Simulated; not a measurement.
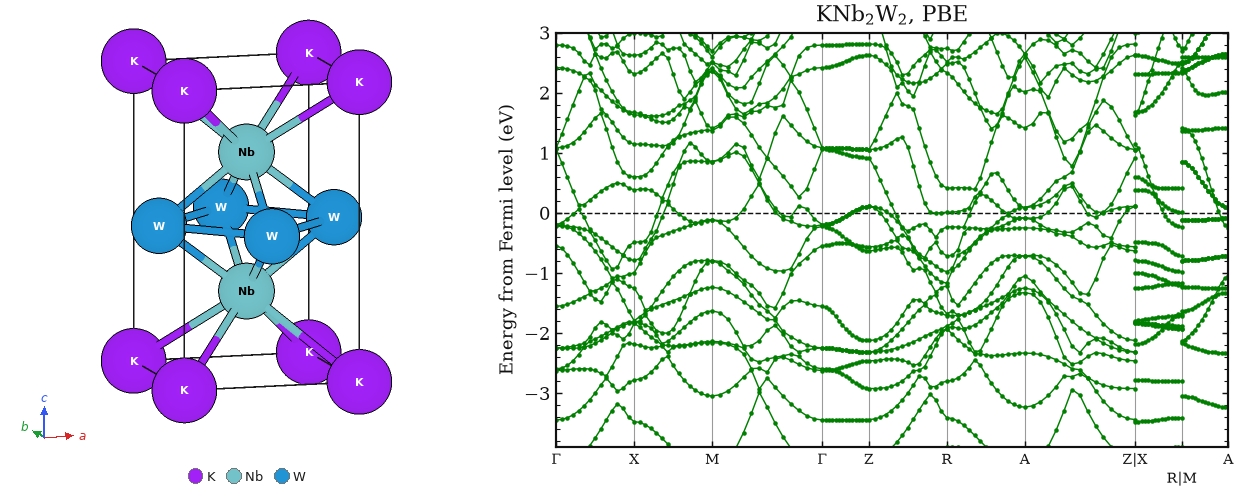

Band structure of KNb₂W₂, space group P4/mmm, 5 atoms in the cell, beside the structure. DFT PBE, scalar-relativistic, plane waves, PAW, no spin polarisation, 10×10×6 k mesh. Energies are counted from the Fermi level.

A metal: bands cross the Fermi level along this path. At A the nearest levels lie 0.08 eV below and 0.09 eV above the Fermi level.

The structure is an invented one, so it need not be a known or stable phase. Spin-orbit coupling is left out, which matters for W.

Timing: the PBE single point behind this (5 atoms in its input) took 98 s of wall time on one thread of Intel Xeon 6975P-C (Granite Rapids), with a peak memory of 0.8 GiB. The host was shared, and the program was a development build.
